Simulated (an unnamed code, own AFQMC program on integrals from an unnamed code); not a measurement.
# NaGe+ (triplet): AFQMC on the coupled-cluster ladder, cc-pVDZ

Aim: compute NaGe+ (triplet) with auxiliary-field quantum Monte Carlo on the same integrals as coupled cluster, and set the energies side by side.

Program: unnamed code, Gaussian basis, and an in-house AFQMC program on its integrals; all values are calculated. Level of theory: cc-pVDZ, frozen cores. These are calculated values, not measurements.

Plan: Full CI; PBE (unrestricted); r2SCAN (unrestricted); PBE0 (unrestricted); B3LYP (unrestricted); wB97M-V (unrestricted); B2PLYP (unrestricted); CCSD(T) on UHF; Full CI in the symmetry of the determinant; Full CI; Full CI (quintet); CCSDT(Q) on UHF; CCSD(T) on UHF; Phaseless AFQMC, CISD trial on UHF; Free-projection AFQMC, CISD trial on UHF; Free-projection AFQMC, first-order trial on UHF; Phaseless AFQMC, first-order trial on UHF.

1 further run of the same task is left out (it didn't finish).

## Step 1: The geometry

The geometry is a PBE0/def2-TZVP stationary point (not a proven minimum). No spin-orbit coupling is included. The filled d shell of Ge may be among the frozen orbitals whatever the setting's name suggests; the logs give the count.

2 atoms, charge 1, spin multiplicity 3.

Atoms are counted from 1 here; the program's logs count them from 0.

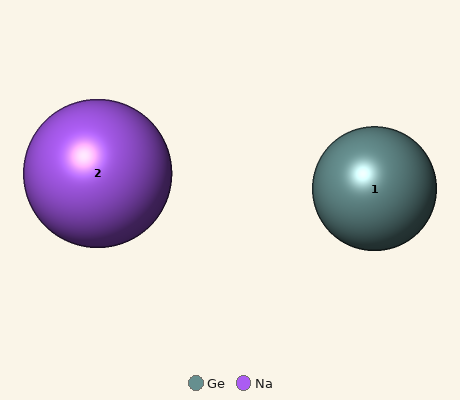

The structure; germanium teal, sodium purple; atoms are numbered from 1 in the order of the file.

## Step 2: Full CI

Contents of in.yaml:

```yaml
crystal:
  periodic: [false, false, false]
  atoms:
    - {symbol: Ge, position_ang: [0.000000, 0.000000, 0.000000]}
    - {symbol: Na, position_ang: [0.000000, 0.000000, 3.211600]}
basis:
  gaussian: {orbitals: cc-pVDZ}
total_charge: 1
magnetization: {spin_polarized: false, initial_magnetization: 2}
correlation: {method: fci, electrons: outside_noble_gas}
```

Command:

```
dft run in.yaml --threads 1 --pin off --events-out ev --progress --plain --max-ram 1843MiB
```

Standard output:

```text
Functional definition: HF
  name "HF"
  cite "Fock, Z. Phys. 61, 126 (1930) doi:10.1007/BF01340294"
  parent pbe
  exchange = exact_x
  correlation = 0
844 factors; integrals over basis functions are off by at most 2.4e-7 eV
mean field evaluation 1: about -60871.0731 eV, gradient 5.8e0 eV
mean field evaluation 2: about -60871.0770 eV, gradient 5.8e0 eV
mean field evaluation 4: about -60871.2121 eV, gradient 2.9e-1 eV
mean field evaluation 8: about -60871.2132 eV, gradient 2.2e-6 eV
mean field evaluation 16: about -60871.2132 eV, gradient 4.3e-6 eV
mean field evaluation 32: about -60870.8925 eV, gradient 8.3e-1 eV
mean field -60871.21315003 eV, -2236.9758232735 hartree, gradient 4.1e-6 eV, S^2 2.000000; 9 other end points of the search recorded, 0 dependent functions left out
mean field evaluation 64: about -60871.3013 eV, gradient 5.1e-1 eV
determinant -60871.21315003 eV, -2236.9758232735 hartree, with singles and doubles -60872.83298193 eV, -2237.0353509979 hartree
determinant -60870.55237276 eV, -2236.9515401568 hartree, with singles and doubles -60872.21031408 eV, -2237.0124683764 hartree
19 core orbitals not correlated: weight in the atoms' cores, before any rotation towards them, 1.000 or more for the frozen orbitals, at most 0.000 for the correlated occupied ones
reference -60871.21315003 eV, -2236.9758232735 hartree; 3, 1 occupied and 23, 25 virtual orbitals, 844 factors
state -60872.86364278 eV, -2237.0364777631 hartree
Total energy: -60872.86364278 eV, -2237.0364777631 hartree
```

It took 3.2 s on 1 thread of Arm Neoverse V1, shared host.

From the report: 26,376 determinants, symmetry B1.

## Step 3: PBE (unrestricted)

Changes to in.yaml since step 2:

```diff
@@ -8,3 +8,4 @@
 total_charge: 1
-magnetization: {spin_polarized: false, initial_magnetization: 2}
-correlation: {method: fci, electrons: outside_noble_gas}
+magnetization: {spin_polarized: true, initial_magnetization: 2}
+hamiltonian: {xc: {name: PBE}}
+output: {orbitals: {seedname: orbitals}}
```

The command is unchanged.

Standard output:

```text
Functional definition: PBE
  name "PBE"
  cite "Perdew, Burke & Ernzerhof, Phys. Rev. Lett. 77, 3865 (1996) doi:10.1103/PhysRevLett.77.3865"
  parent pbe
  parameter kappa = 0.804
  parameter beta = 0.06672455060314922
  exchange = pbe_x(kappa = kappa, mu = beta*pi^2/3)
  correlation = pbe_c(beta = beta)
496 factors; integrals over basis functions are off by at most 4.0e-4 eV
mean field evaluation 1: about -60913.3172 eV, gradient 8.6e0 eV
mean field evaluation 2: about -60913.6519 eV, gradient 8.6e0 eV
mean field evaluation 4: about -60914.2909 eV, gradient 3.2e-1 eV
mean field evaluation 8: about -60914.2906 eV, gradient 3.3e-3 eV
mean field evaluation 16: about -60914.2230 eV, gradient 2.4e0 eV
mean field evaluation 32: about -60913.9432 eV, gradient 9.6e-1 eV
mean field -60914.29060471 eV, -2238.5588905338 hartree, gradient 1.1e-5 eV, S^2 2.001658; 8 other end points of the search recorded, 0 dependent functions left out
reference -60914.29066864 eV, -2238.5588928834 hartree; 22, 20 occupied and 23, 25 virtual orbitals, 496 factors
Total energy: -60914.29066864 eV, -2238.5588928834 hartree
```

It took 4.3 s on 1 thread of Arm Neoverse V1, shared host.

From the report: ⟨S²⟩ of the determinant 2.002 (pure triplet: 2.00).

## Step 4: r2SCAN (unrestricted)

Changes to in.yaml since step 3:

```diff
@@ -9,3 +9,2 @@
 magnetization: {spin_polarized: true, initial_magnetization: 2}
-hamiltonian: {xc: {name: PBE}}
-output: {orbitals: {seedname: orbitals}}
+hamiltonian: {xc: {name: r2SCAN}}
```

Same command.

Standard output, cut to the lines that bear on the results:

```text
Functional definition: r2SCAN
  name "r2SCAN"
  cite "Furness, Kaplan, Ning, Perdew & Sun, J. Phys. Chem. Lett. 11, 8208 (2020) doi:10.1021/acs.jpclett.0c02405"
  cite "Furness, Kaplan, Ning, Perdew & Sun, J. Phys. Chem. Lett. 11, 9248 (2020) doi:10.1021/acs.jpclett.0c03077"
  parent r2scan
[...]
496 factors; integrals over basis functions are off by at most 4.0e-4 eV
[...]
mean field -60924.87980626 eV, -2238.9480365133 hartree, gradient 1.3e-5 eV, S^2 2.004551; 7 other end points of the search recorded, 0 dependent functions left out
reference -60924.87982789 eV, -2238.9480373080 hartree; 22, 20 occupied and 23, 25 virtual orbitals, 496 factors
Total energy: -60924.87982789 eV, -2238.9480373080 hartree
```

Wall time 11 s (1 thread of Arm Neoverse V1, shared host).

From the report: ⟨S²⟩ of the determinant 2.005 (pure triplet: 2.00).

## Step 5: PBE0 (unrestricted)

Changes to in.yaml since step 4:

```diff
@@ -9,2 +9,3 @@
 magnetization: {spin_polarized: true, initial_magnetization: 2}
-hamiltonian: {xc: {name: r2SCAN}}
+hamiltonian: {xc: {name: PBE0}}
+output: {orbitals: {seedname: orbitals}}
```

Same command.

Standard output:

```text
Functional definition: PBE0
  name "PBE0"
  cite "Adamo & Barone, J. Chem. Phys. 110, 6158 (1999) doi:10.1063/1.478522"
  cite "Perdew, Burke & Ernzerhof, Phys. Rev. Lett. 77, 3865 (1996) doi:10.1103/PhysRevLett.77.3865"
  parent pbe
  parameter a = 0.25
  parameter kappa = 0.804
  parameter beta = 0.06672455060314922
  exchange = (1 - a)*pbe_x(kappa = kappa, mu = beta*pi^2/3) + a*exact_x
  correlation = pbe_c(beta = beta)
496 factors; integrals over basis functions are off by at most 4.0e-4 eV
mean field evaluation 1: about -60915.5669 eV, gradient 7.6e0 eV
mean field evaluation 2: about -60916.0788 eV, gradient 4.9e0 eV
mean field evaluation 4: about -60916.1982 eV, gradient 2.7e-1 eV
mean field evaluation 8: about -60916.2021 eV, gradient 1.9e-3 eV
mean field evaluation 16: about -60916.2021 eV, gradient 5.0e-6 eV
mean field -60916.20210982 eV, -2238.6291370511 hartree, gradient 3.6e-6 eV, S^2 2.002790; 1 other end points of the search recorded, 0 dependent functions left out
reference -60916.20215326 eV, -2238.6291386473 hartree; 22, 20 occupied and 23, 25 virtual orbitals, 496 factors
Total energy: -60916.20215326 eV, -2238.6291386473 hartree
```

Run time: 2.6 s. Hardware: 1 thread of Arm Neoverse V1, shared host.

From the report: ⟨S²⟩ of the determinant 2.003 (pure triplet: 2.00).

## Step 6: B3LYP (unrestricted)

Changes to in.yaml since step 5:

```diff
@@ -9,3 +9,2 @@
 magnetization: {spin_polarized: true, initial_magnetization: 2}
-hamiltonian: {xc: {name: PBE0}}
-output: {orbitals: {seedname: orbitals}}
+hamiltonian: {xc: {name: B3LYP}}
```

The command is unchanged.

Standard output, cut to the lines that bear on the results:

```text
Functional definition: B3LYP
  name "B3LYP"
  cite "Stephens, Devlin, Chabalowski & Frisch, J. Phys. Chem. 98, 11623 (1994) doi:10.1021/j100096a001"
  cite "Becke, Phys. Rev. A 38, 3098 (1988) doi:10.1103/PhysRevA.38.3098"
  cite "Lee, Yang & Parr, Phys. Rev. B 37, 785 (1988) doi:10.1103/PhysRevB.37.785"
  cite "Vosko, Wilk & Nusair, Can. J. Phys. 58, 1200 (1980) doi:10.1139/p80-159"
[...]
496 factors; integrals over basis functions are off by at most 4.0e-4 eV
[...]
mean field -60927.67019600 eV, -2239.0505814448 hartree, gradient 1.6e-5 eV, S^2 2.001834; 2 other end points of the search recorded, 0 dependent functions left out
reference -60927.67043469 eV, -2239.0505902164 hartree; 22, 20 occupied and 23, 25 virtual orbitals, 496 factors
Total energy: -60927.67043469 eV, -2239.0505902164 hartree
```

Wall time 3.5 s (1 thread of Arm Neoverse V1, shared host).

From the report: ⟨S²⟩ of the determinant 2.002 (pure triplet: 2.00).

## Step 7: wB97M-V (unrestricted)

Changes to in.yaml since step 6:

```diff
@@ -9,2 +9,3 @@
 magnetization: {spin_polarized: true, initial_magnetization: 2}
-hamiltonian: {xc: {name: B3LYP}}
+hamiltonian: {xc: {name: wB97M-V}}
+output: {orbitals: {seedname: orbitals}}
```

Launched as before.

Standard output, cut to the lines that bear on the results:

```text
Functional definition: wB97M-V
  name "wB97M-V"
  cite "Mardirossian & Head-Gordon, J. Chem. Phys. 144, 214110 (2016) doi:10.1063/1.4952647"
  cite "Becke, J. Chem. Phys. 107, 8554 (1997) doi:10.1063/1.475007"
  cite "Vydrov & Van Voorhis, J. Chem. Phys. 133, 244103 (2010) doi:10.1063/1.3521275"
  # Of w^i u^j: cxij and so on, Table III.
[...]
  gx(w, u) = 1 - cx + cx01*u + cx10*w
  gss(w, u) = css00 + css04*u^4 + css10*w + css20*w^2 + css43*w^4*u^3
  gos(w, u) = cos00 + cos10*w + (cos20 + cos21*u)*w^2 + (cos60 + cos61*u)*w^6
[...]
      + integral(e_c_pw_mod_opposite_spin*gos(b97_w_opposite, b97_u_opposite)) + vv10(b, c)
496 factors; integrals over basis functions are off by at most 4.0e-4 eV
173 factors; integrals over basis functions are off by at most 1.0e-4 eV
[...]
mean field -60922.69732292 eV, -2238.8678317297 hartree, gradient 5.1e-6 eV, S^2 2.002263; 1 other end points of the search recorded, 0 dependent functions left out
reference -60922.69738331 eV, -2238.8678339491 hartree; 22, 20 occupied and 23, 25 virtual orbitals, 496 factors
Total energy: -60922.69738331 eV, -2238.8678339491 hartree
```

Run time: 14 s. Hardware: 1 thread of Arm Neoverse V1, shared host; peak memory 0.26 GiB.

From the report: ⟨S²⟩ of the determinant 2.002 (pure triplet: 2.00).

## Step 8: B2PLYP (unrestricted)

Changes to in.yaml since step 7:

```diff
@@ -9,3 +9,3 @@
 magnetization: {spin_polarized: true, initial_magnetization: 2}
-hamiltonian: {xc: {name: wB97M-V}}
-output: {orbitals: {seedname: orbitals}}
+hamiltonian: {xc: {name: B2PLYP}}
+correlation: {electrons: outside_noble_gas}
```

Launched as before.

Standard output, cut to the lines that bear on the results:

```text
Functional definition: B2PLYP
  name "B2PLYP"
  cite "Grimme, J. Chem. Phys. 124, 034108 (2006) doi:10.1063/1.2148954"
  cite "Becke, Phys. Rev. A 38, 3098 (1988) doi:10.1103/PhysRevA.38.3098"
  cite "Lee, Yang & Parr, Phys. Rev. B 37, 785 (1988) doi:10.1103/PhysRevB.37.785"
[...]
496 factors; integrals over basis functions are off by at most 4.0e-4 eV
[...]
mean field -60911.31833534 eV, -2238.4496616493 hartree, gradient 7.8e-7 eV, S^2 2.003964; 2 other end points of the search recorded, 0 dependent functions left out
19 core orbitals not correlated: weight in the atoms' cores, before any rotation towards them, 1.000 or more for the frozen orbitals, at most 0.000 for the correlated occupied ones
reference -60911.31847850 eV, -2238.4496669102 hartree; 3, 1 occupied and 23, 25 virtual orbitals, 496 factors
second order -1.40616216 eV of doubles, -0.00000000 eV of singles
Total energy: -60911.69814228 eV, -2238.4636192968 hartree
```

It took 4.3 s on 1 thread of Arm Neoverse V1, shared host.

From the report: ⟨S²⟩ of the determinant 2.004 (pure triplet: 2.00).

## Step 9: CCSD(T) on UHF

Changes to in.yaml since step 8:

```diff
@@ -9,3 +9,2 @@
 magnetization: {spin_polarized: true, initial_magnetization: 2}
-hamiltonian: {xc: {name: B2PLYP}}
-correlation: {electrons: outside_noble_gas}
+correlation: {method: ccsd_t, electrons: outside_noble_gas, hamiltonian_folder: ham}
```

The command is unchanged.

Standard output, cut to the lines that bear on the results:

```text
Functional definition: HF
  name "HF"
  cite "Fock, Z. Phys. 61, 126 (1930) doi:10.1007/BF01340294"
  parent pbe
[...]
496 factors; integrals over basis functions are off by at most 4.0e-4 eV
[...]
mean field -60871.30612911 eV, -2236.9792401916 hartree, gradient 1.4e-6 eV, S^2 2.009488; 9 other end points of the search recorded, 0 dependent functions left out
determinant -60871.30612911 eV, -2236.9792401916 hartree, with singles and doubles -60872.84292482 eV, -2237.0357163924 hartree
determinant -60870.65866502 eV, -2236.9554463250 hartree, with singles and doubles -60872.21977719 eV, -2237.0128161391 hartree
19 core orbitals not correlated: weight in the atoms' cores, before any rotation towards them, 1.000 or more for the frozen orbitals, at most 0.000 for the correlated occupied ones
reference -60871.30612911 eV, -2236.9792401916 hartree; 3, 1 occupied and 23, 25 virtual orbitals, 496 factors
second order -1.09789969 eV of doubles, -0.00000000 eV of singles
cycle   1  -1.53297388 eV  change   -1.4e-2 eV  update   7.4e-3
[...]
cycle   8  -1.53402954 eV  change   -1.3e-6 eV  update   4.1e-6
perturbative correction -0.02292189 eV, -0.0008423638 hartree
Total energy: -60872.86308054 eV, -2237.0364571012 hartree
```

It took 3.2 s on 1 thread of Arm Neoverse V1, shared host.

From the report: ⟨S²⟩ of the determinant 2.009 (pure triplet: 2.00); correlation -1.5570 eV; T1 0.010; largest double amplitude 0.08.

This run also writes the integrals to the folder ham.

## Step 10: Full CI in the symmetry of the determinant

Contents of in.yaml:

```yaml
crystal:
  periodic: [false, false, false]
  atoms:
    - {symbol: Ge, position_ang: [0.000000, 0.000000, 0.000000]}
    - {symbol: Na, position_ang: [0.000000, 0.000000, 3.211600]}
basis:
  gaussian: {orbitals: cc-pVDZ, occupation: {up: {"A1": 12, "A2": 1, "B1": 4, "B2": 5}, down: {"A1": 11, "A2": 1, "B1": 4, "B2": 4}}}
total_charge: 1
magnetization: {spin_polarized: false, initial_magnetization: 2}
correlation: {method: fci, electrons: outside_noble_gas}
```

Same command.

Standard output:

```text
Functional definition: HF
  name "HF"
  cite "Fock, Z. Phys. 61, 126 (1930) doi:10.1007/BF01340294"
  parent pbe
  exchange = exact_x
  correlation = 0
844 factors; integrals over basis functions are off by at most 2.4e-7 eV
mean field evaluation 1: about -60871.0731 eV, gradient 5.8e0 eV
mean field evaluation 2: about -60871.2074 eV, gradient 1.2e-1 eV
mean field evaluation 4: about -60871.2132 eV, gradient 7.9e-4 eV
mean field -60871.21315003 eV, -2236.9758232735 hartree, gradient 2.3e-6 eV, S^2 2.000000; 0 other end points of the search recorded, 0 dependent functions left out
mean field evaluation 8: about -60871.0272 eV, gradient 5.6e0 eV
mean field evaluation 16: about -60870.8858 eV, gradient 2.9e0 eV
mean field evaluation 32: about -60871.2995 eV, gradient 2.1e-1 eV
19 core orbitals not correlated: weight in the atoms' cores, before any rotation towards them, 1.000 or more for the frozen orbitals, at most 0.000 for the correlated occupied ones
reference -60871.21315003 eV, -2236.9758232735 hartree; 3, 1 occupied and 23, 25 virtual orbitals, 844 factors
state -60872.86364278 eV, -2237.0364777631 hartree
Total energy: -60872.86364278 eV, -2237.0364777631 hartree
```

Run time: 2 s. Hardware: 1 thread of Arm Neoverse V1, shared host.

From the report: 26,376 determinants, symmetry B2.

## Step 11: Full CI

Contents of in.yaml:

```yaml
hamiltonian:
  integrals:
    folder: ../ham
correlation: {method: fci}
```

Launched as before.

Standard output:

```text
Functional definition: HF
  name "HF"
  cite "Fock, Z. Phys. 61, 126 (1930) doi:10.1007/BF01340294"
  parent pbe
  exchange = exact_x
  correlation = 0
reference -60871.30612911 eV, -2236.9792401916 hartree; 3, 1 occupied and 23, 25 virtual orbitals, 496 factors
state -60872.87247214 eV, -2237.0368022362 hartree
Total energy: -60872.87247214 eV, -2237.0368022362 hartree
```

Run time: 2.2 s. Hardware: 1 thread of Arm Neoverse V1, shared host.

From the report: 16,912 determinants.

## Step 12: Full CI (quintet)

Contents of in.yaml:

```yaml
crystal:
  periodic: [false, false, false]
  atoms:
    - {symbol: Ge, position_ang: [0.000000, 0.000000, 0.000000]}
    - {symbol: Na, position_ang: [0.000000, 0.000000, 3.211600]}
basis:
  gaussian: {orbitals: cc-pVDZ}
total_charge: 1
magnetization: {spin_polarized: false, initial_magnetization: 4}
correlation: {method: fci, electrons: outside_noble_gas}
```

The command is unchanged.

Standard output:

```text
Functional definition: HF
  name "HF"
  cite "Fock, Z. Phys. 61, 126 (1930) doi:10.1007/BF01340294"
  parent pbe
  exchange = exact_x
  correlation = 0
844 factors; integrals over basis functions are off by at most 2.4e-7 eV
mean field evaluation 1: about -60867.4810 eV, gradient 4.4e0 eV
mean field evaluation 2: about -60867.4863 eV, gradient 4.4e0 eV
mean field evaluation 4: about -60867.7522 eV, gradient 6.0e-1 eV
mean field evaluation 8: about -60867.7616 eV, gradient 7.8e-4 eV
mean field -60867.76156227 eV, -2236.8489797629 hartree, gradient 1.2e-6 eV, S^2 6.000000; 0 other end points of the search recorded, 0 dependent functions left out
mean field evaluation 16: about -60867.8069 eV, gradient 2.3e-1 eV
19 core orbitals not correlated: weight in the atoms' cores, before any rotation towards them, 1.000 or more for the frozen orbitals, at most 0.000 for the correlated occupied ones
reference -60867.76156227 eV, -2236.8489797629 hartree; 4, 0 occupied and 22, 26 virtual orbitals, 844 factors
state -60868.30803846 eV, -2236.8690623925 hartree
Total energy: -60868.30803846 eV, -2236.8690623925 hartree
```

Wall time 1.7 s (1 thread of Arm Neoverse V1, shared host).

From the report: 3,812 determinants, symmetry A2.

## Step 13: CCSDT(Q) on UHF

Changes to in.yaml since step 12:

```diff
@@ -8,3 +8,3 @@
 total_charge: 1
-magnetization: {spin_polarized: false, initial_magnetization: 4}
-correlation: {method: fci, electrons: outside_noble_gas}
+magnetization: {spin_polarized: true, initial_magnetization: 2}
+correlation: {method: ccsdt_q, electrons: outside_noble_gas}
```

Same command.

Standard output:

```text
Functional definition: HF
  name "HF"
  cite "Fock, Z. Phys. 61, 126 (1930) doi:10.1007/BF01340294"
  parent pbe
  exchange = exact_x
  correlation = 0
844 factors; integrals over basis functions are off by at most 2.4e-7 eV
mean field evaluation 1: about -60871.0272 eV, gradient 5.6e0 eV
mean field evaluation 2: about -60871.0312 eV, gradient 5.6e0 eV
mean field evaluation 4: about -60871.3013 eV, gradient 5.1e-1 eV
mean field evaluation 8: about -60871.3062 eV, gradient 2.6e-4 eV
mean field evaluation 16: about -60870.5923 eV, gradient 5.8e0 eV
mean field evaluation 32: about -60870.7117 eV, gradient 5.2e-1 eV
mean field evaluation 64: about -60871.3059 eV, gradient 8.0e-2 eV
mean field evaluation 96: about -60871.3061 eV, gradient 4.3e-3 eV
mean field evaluation 128: about -60852.0902 eV, gradient 9.0e-4 eV
mean field evaluation 160: about -60864.7828 eV, gradient 1.1e-2 eV
mean field evaluation 192: about -60867.5832 eV, gradient 4.6e-1 eV
mean field -60871.30615022 eV, -2236.9792409675 hartree, gradient 1.7e-6 eV, S^2 2.009488; 8 other end points of the search recorded, 0 dependent functions left out
determinant -60871.30615022 eV, -2236.9792409675 hartree, with singles and doubles -60872.84294644 eV, -2237.0357171867 hartree
determinant -60870.65867864 eV, -2236.9554468255 hartree, with singles and doubles -60872.21978925 eV, -2237.0128165822 hartree
19 core orbitals not correlated: weight in the atoms' cores, before any rotation towards them, 1.000 or more for the frozen orbitals, at most 0.000 for the correlated occupied ones
reference -60871.30615022 eV, -2236.9792409675 hartree; 3, 1 occupied and 23, 25 virtual orbitals, 844 factors
second order -1.09789987 eV of doubles, -0.00000000 eV of singles
cycle   1  -1.39841413 eV  change   -3.0e-1 eV  update   5.2e-2
cycle   2  -1.55313959 eV  change   -1.5e-1 eV  update   2.2e-2
cycle   3  -1.56489678 eV  change   -1.2e-2 eV  update   4.9e-3
cycle   4  -1.56603300 eV  change   -1.1e-3 eV  update   1.4e-3
cycle   5  -1.56535998 eV  change    6.7e-4 eV  update   6.4e-4
cycle   6  -1.56513475 eV  change    2.3e-4 eV  update   2.4e-4
cycle   7  -1.56527758 eV  change   -1.4e-4 eV  update   1.1e-4
cycle   8  -1.56533946 eV  change   -6.2e-5 eV  update   4.3e-5
cycle   9  -1.56531681 eV  change    2.3e-5 eV  update   2.2e-5
cycle  10  -1.56531297 eV  change    3.8e-6 eV  update   1.3e-5
cycle  11  -1.56531238 eV  change    5.9e-7 eV  update   7.8e-6
cycle  12  -1.56531321 eV  change   -8.3e-7 eV  update   3.7e-6
cycle  13  -1.56531365 eV  change   -4.4e-7 eV  update   1.2e-6
cycle  14  -1.56531357 eV  change    7.9e-8 eV  update   1.9e-7
perturbative correction -0.00072730 eV, -0.0000267278 hartree
Total energy: -60872.87219110 eV, -2237.0367919080 hartree
```

Run time: 4.8 s. Hardware: 1 thread of Arm Neoverse V1, shared host.

From the report: ⟨S²⟩ of the determinant 2.009 (pure triplet: 2.00); correlation -1.5660 eV; T1 0.010; largest double amplitude 0.09.

(Part 1 of 2 ends here.)
